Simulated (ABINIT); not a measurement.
**Phonon calculation, with input and output: LaBi (part 1 of 2)**

LaBi (Fm-3m, 2 atoms in the cell), computed with Kohn-Sham DFT of a periodic cell, PBEsol, PseudoDojo NC SR PBEsol v0.4.1 standard, no spin polarisation (ABINIT 10.8.3).

The structure derives from an entry of the Crystallography Open Database.

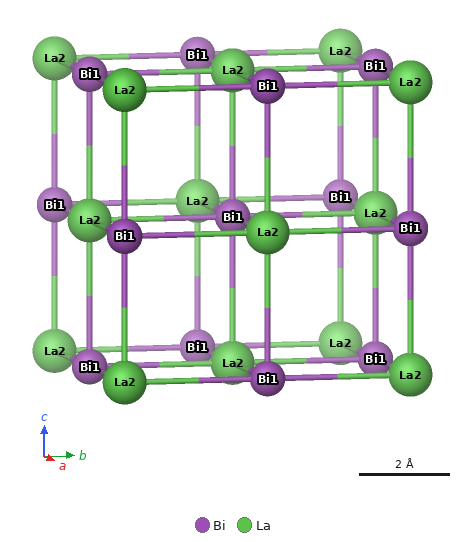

**Figure 1.** The structure (ball-and-stick view of the cell 4 times as large as that of the calculation, set on its symmetry axes, seen slightly off an axis; atoms are numbered from 1 in the order of the input). An atom can appear more than once, as a periodic image.

Input file
```
# Datasets
ndtset 2

# Pseudopotentials
pp_dirpath "./"
pseudos "Bi.upf, La.upf"

# Structure
acell 3*1.0 Angstrom
rprim
     0.0000000000     3.2825000000     3.2825000000
     3.2825000000     0.0000000000     3.2825000000
     3.2825000000     3.2825000000     0.0000000000
ntypat 2
znucl 83 57
natom 2
typat 1 2
xred
            1/2            1/2            1/2
            0.0            0.0            0.0

# Plane-wave basis
ecut 50.0

# k points
ngkpt 8 8 8
nshiftk 1
shiftk 0.0 0.0 0.0

# Exchange and correlation
ixc -116133

# Bands and occupations
nband 24
occopt 3
tsmear 0.00499791

# SCF cycle
nstep 80

# Output
prteig 0
prtebands 0
prtwf 0
prtden 0
prtpot 0

# Dataset 1: ground state
kptopt1 1
tolvrs1 1.0e-15
prtwf1 1
tolwfr1 1.0e-14
nbdbuf1 4
nline1 6

# Dataset 2: response at q = 0 to atomic displacements
rfphon2 1
rfatpol2 1 2
rfdir2 1 1 1
getwfk2 1
kptopt2 2
nqpt2 1
qpt2 0.0 0.0 0.0
tolvrs2 1.0e-8
```

File mrgddb.in
```
merged_DDB
LaBi
2
runo_DS1_DDB
runo_DS2_DDB
```

File anaddb.abi
```
ddb_filepath "merged_DDB"
output_file "anaddb.abo"
outdata_prefix "ana"
asr 1
chneut 0
dipdip 0
dieflag 0
enunit 0
eivec 1
nph1l 1
qph1l 0.0 0.0 0.0 1.0
```

Machine: 4 threads of Arm Neoverse V1, 24 GiB of memory available, shared host.

Launch command:
```bash
mpirun --bind-to none -np 4 abinit run.abi > log 2>&1
mrgddb < mrgddb.in > mrgddb.log 2>&1
anaddb anaddb.abi > anaddb.log 2>&1
```

The program's output
```
.Version 10.8.3 of ABINIT
 DATASET    1 : space group Fm -3 m (#225); Bravais cF (face-center cubic)
================================================================================
 Values of the parameters that define the memory need for DATASET  1.
     intxc =       0    ionmov =       0      iscf =       7    lmnmax =       8
     lnmax =       8     mgfft =      60  mpssoang =       4    mqgrid =    3001
     natom =       2  nloc_mem =       1    nspden =       1   nspinor =       1
    nsppol =       1      nsym =      48    n1xccc =    2501    ntypat =       2
    occopt =       3   xclevel =       2
       mpw =        8088          nfft =      216000          nkpt =          29
================================================================================
================================================================================

 DATASET    2 : space group Fm -3 m (#225); Bravais cF (face-center cubic)
================================================================================
 Values of the parameters that define the memory need for DATASET  2 (RF).
     intxc =       0      iscf =       7    lmnmax =       8     lnmax =       8
     mgfft =      60  mpssoang =       4    mqgrid =    3001     natom =       2
  nloc_mem =       1    nspden =       1   nspinor =       1    nsppol =       1
      nsym =      48    n1xccc =    2501    ntypat =       2    occopt =       3
   xclevel =       2
      nfft =      216000          nkpt =         260
================================================================================
================================================================================

--------------------------------------------------------------------------------
------------- Echo of variables that govern the present computation ------------
--------------------------------------------------------------------------------
 -outvars: echo values of preprocessed input variables --------
            acell      1.8897261259E+00  1.8897261259E+00  1.8897261259E+00 Bohr
              amu      2.08980370E+02  1.38905500E+02
             ecut      5.00000000E+01 Hartree
           getwfk1          0
           getwfk2          1
                       outvar_i_n : Printing only first  50 k-points.
              ixc     -116133
           jdtset        1    2
                       outvar_i_n : Printing only first  50 k-points.
           kptopt1          1
           kptopt2          2
         kptrlatt        8    0    0      0    8    0      0    0    8
          kptrlen      7.01792281E+01
            natom           2
            nband1         24
            nband2         24
           nbdbuf1          4
           nbdbuf2          2
           ndtset           2
            ngfft          60      60      60
             nkpt1         29
             nkpt2        260
            nline1          6
            nline2          4
             nqpt1          0
             nqpt2          1
            nstep          80
             nsym          48
           ntypat           2
                       prtocc : prtvol=0, do not print more k-points.
           occopt           3
        optdriver1          0
        optdriver2          1
           prtden           0
        prtebands           0
           prteig           0
            prtwf1          1
            prtwf2          0
           rfphon1          0
           rfphon2          1
            rprim      0.0000000000E+00  3.2825000000E+00  3.2825000000E+00
                       3.2825000000E+00  0.0000000000E+00  3.2825000000E+00
                       3.2825000000E+00  3.2825000000E+00  0.0000000000E+00
          spgroup         225
           tolvrs1     1.00000000E-15
           tolvrs2     1.00000000E-08
           tolwfr1     1.00000000E-14
           tolwfr2     0.00000000E+00
           tsmear      4.99791000E-03 Hartree
            typat      1  2
                       outvars : Printing only first  50 k-points.
           xangst      3.2825000000E+00  3.2825000000E+00  3.2825000000E+00
                       0.0000000000E+00  0.0000000000E+00  0.0000000000E+00
            xcart      6.2030260083E+00  6.2030260083E+00  6.2030260083E+00
                       0.0000000000E+00  0.0000000000E+00  0.0000000000E+00
             xred      5.0000000000E-01  5.0000000000E-01  5.0000000000E-01
                       0.0000000000E+00  0.0000000000E+00  0.0000000000E+00
            znucl       83.00000   57.00000

================================================================================

 chkinp: Checking input parameters for consistency, jdtset=   1.

 chkinp: Checking input parameters for consistency, jdtset=   2.

================================================================================
== DATASET  1 ==================================================================

--- !DatasetInfo
iteration_state: {dtset: 1, }
dimensions: {natom: 2, nkpt: 29, mband: 24, nsppol: 1, nspinor: 1, nspden: 1, mpw: 8088, }
cutoff_energies: {ecut:  50.0, pawecutdg:  -1.0, }
electrons: {nelect:   2.60000000E+01, charge:   0.00000000E+00, occopt:   3.00000000E+00, tsmear:   4.99791000E-03, }
meta: {optdriver: 0, ionmov: 0, optcell: 0, iscf: 7, paral_kgb: 0, }
...

 Real(R)+Recip(G) space primitive vectors, cartesian coordinates (Bohr,Bohr^-1):
 R(1)=  0.0000000  6.2030260  6.2030260  G(1)= -0.0806058  0.0806058  0.0806058
 R(2)=  6.2030260  0.0000000  6.2030260  G(2)=  0.0806058 -0.0806058  0.0806058
 R(3)=  6.2030260  6.2030260  0.0000000  G(3)=  0.0806058  0.0806058 -0.0806058
 Unit cell volume ucvol=  4.7735426E+02 bohr^3
 Angles (23,13,12)=  6.00000000E+01  6.00000000E+01  6.00000000E+01 degrees

 getcut: wavevector=  0.0000  0.0000  0.0000  ngfft=  60  60  60
         ecut(hartree)=     50.000   => boxcut(ratio)=   2.14873

--- Pseudopotential description ------------------------------------------------
- pspini: atom type   1  psp file is ./Bi.upf
  83.00000  15.00000  180301                  znucl, zion, pspdat
12 -116133 2 -1 1472                          pspcod,pspxc,lmax,lloc,mmax
     nproj     2     2     2     0

- pspini: atom type   2  psp file is ./La.upf
  57.00000  11.00000  180301                  znucl, zion, pspdat
12 -116133 3 -1 1812                          pspcod,pspxc,lmax,lloc,mmax
     nproj     2     2     2     2

   1.87163855E+03                                ecore*ucvol(ha*bohr**3)
--------------------------------------------------------------------------------

================================================================================

--- !BeginCycle
iteration_state: {dtset: 1, }
solver: {iscf: 7, nstep: 80, nline: 6, wfoptalg: 0, }
tolerances: {tolwfr: 1.00E-14, tolvrs: 1.00E-15, }
...

     iter   Etot(hartree)      deltaE(h)  residm     vres2
 ETOT  1  -117.06275618686    -1.171E+02 1.678E-01 3.151E+01
 ETOT  2  -117.11753551104    -5.478E-02 1.017E-02 2.623E+01
 ETOT  3  -117.11915278450    -1.617E-03 3.249E-03 2.284E+00
 ETOT  4  -117.11931086152    -1.581E-04 2.149E-03 2.723E-02
 ETOT  5  -117.11931517588    -4.314E-06 1.801E-03 5.060E-04
 ETOT  6  -117.11931529996    -1.241E-07 5.814E-04 1.268E-04
 ETOT  7  -117.11931532304    -2.308E-08 1.140E-04 3.174E-07
 ETOT  8  -117.11931532614    -3.103E-09 8.403E-05 2.275E-07
 ETOT  9  -117.11931532645    -3.077E-10 9.108E-05 2.105E-10
 ETOT 10  -117.11931532649    -3.762E-11 3.626E-05 1.252E-10
 ETOT 11  -117.11931532650    -9.408E-12 1.704E-05 1.248E-11
 ETOT 12  -117.11931532649     3.055E-12 5.300E-06 4.898E-12
 ETOT 13  -117.11931532650    -1.293E-12 2.378E-06 1.861E-12
 ETOT 14  -117.11931532650    -6.310E-12 7.178E-07 3.380E-14
 ETOT 15  -117.11931532650     2.728E-12 3.367E-07 2.811E-13
 ETOT 16  -117.11931532651    -6.793E-12 9.849E-08 2.220E-14
 ETOT 17  -117.11931532650     2.757E-12 5.350E-08 7.853E-17
 ETOT 18  -117.11931532650     2.686E-12 1.541E-08 1.114E-17
 ETOT 19  -117.11931532650    -2.117E-12 8.393E-09 3.083E-18
 ETOT 20  -117.11931532651    -2.331E-12 2.417E-09 1.308E-18
 ETOT 21  -117.11931532651    -1.918E-12 1.318E-09 6.420E-19
 ETOT 22  -117.11931532651     1.023E-12 3.804E-10 1.053E-20
 ETOT 23  -117.11931532650     1.194E-12 2.078E-10 6.670E-19
 ETOT 24  -117.11931532651    -8.384E-13 6.005E-11 1.161E-18
 ETOT 25  -117.11931532651    -1.009E-12 3.284E-11 3.023E-18
 ETOT 26  -117.11931532651    -1.137E-13 9.505E-12 2.812E-18
 ETOT 27  -117.11931532651     2.558E-13 5.203E-12 3.196E-18
 ETOT 28  -117.11931532651    -1.137E-13 1.507E-12 3.641E-18
 ETOT 29  -117.11931532651     3.268E-13 8.259E-13 2.499E-18
 ETOT 30  -117.11931532651    -2.842E-14 2.394E-13 2.877E-18
 ETOT 31  -117.11931532651     5.969E-13 2.623E-13 2.991E-18
 ETOT 32  -117.11931532651    -1.137E-13 3.124E-13 3.102E-18
 ETOT 33  -117.11931532651    -1.208E-12 9.720E-13 6.132E-18
 ETOT 34  -117.11931532651    -1.847E-13 1.016E-12 4.612E-18
 ETOT 35  -117.11931532651     2.103E-12 2.376E-12 2.571E-18
 ETOT 36  -117.11931532651    -1.350E-12 1.415E-12 1.632E-18
 ETOT 37  -117.11931532651     5.116E-13 1.710E-12 1.142E-18
 ETOT 38  -117.11931532651    -7.958E-13 6.138E-13 5.717E-21
 ETOT 39  -117.11931532651     8.527E-14 7.465E-13 5.231E-22
 ETOT 40  -117.11931532651     1.563E-13 2.474E-12 4.925E-22
 ETOT 41  -117.11931532651    -3.837E-13 2.275E-11 4.104E-22
 ETOT 42  -117.11931532651     2.132E-13 6.052E-12 1.636E-22
 ETOT 43  -117.11931532651    -2.842E-13 8.235E-12 5.035E-22
 ETOT 44  -117.11931532651     4.263E-14 2.563E-12 3.770E-22
 ETOT 45  -117.11931532651    -4.263E-13 2.868E-12 5.761E-22
 ETOT 46  -117.11931532651     5.684E-14 9.773E-13 6.290E-22
 ETOT 47  -117.11931532651    -1.421E-13 1.028E-12 2.124E-21
 ETOT 48  -117.11931532651     7.105E-14 3.620E-13 2.012E-21
 ETOT 49  -117.11931532651    -2.416E-13 3.720E-13 1.451E-21
 ETOT 50  -117.11931532651    -7.105E-14 1.325E-13 1.007E-21
 ETOT 51  -117.11931532651     1.705E-13 1.350E-13 6.504E-22
 ETOT 52  -117.11931532651     9.948E-14 4.828E-14 3.264E-22
 ETOT 53  -117.11931532651     0.000E+00 4.906E-14 1.615E-22
 ETOT 54  -117.11931532651    -2.274E-13 1.756E-14 7.665E-23
 ETOT 55  -117.11931532651     9.948E-14 1.783E-14 3.016E-23
 ETOT 56  -117.11931532651    -1.421E-14 9.916E-15 2.517E-23

 At SCF step   56  max residual=  9.92E-15 < tolwfr=  1.00E-14 AND vres2   =  2.52E-23 < tolvrs=  1.00E-15 =>converged.

 Cartesian components of stress tensor (hartree/bohr^3)
  sigma(1 1)=  8.42140176E-06  sigma(3 2)=  0.00000000E+00
  sigma(2 2)=  8.42140176E-06  sigma(3 1)=  0.00000000E+00
  sigma(3 3)=  8.42140176E-06  sigma(2 1)=  0.00000000E+00
```

Cost: the PBEsol phonon run behind this took 10 min of wall time on 4 MPI ranks of Arm Neoverse V1. The machine was shared with other jobs.
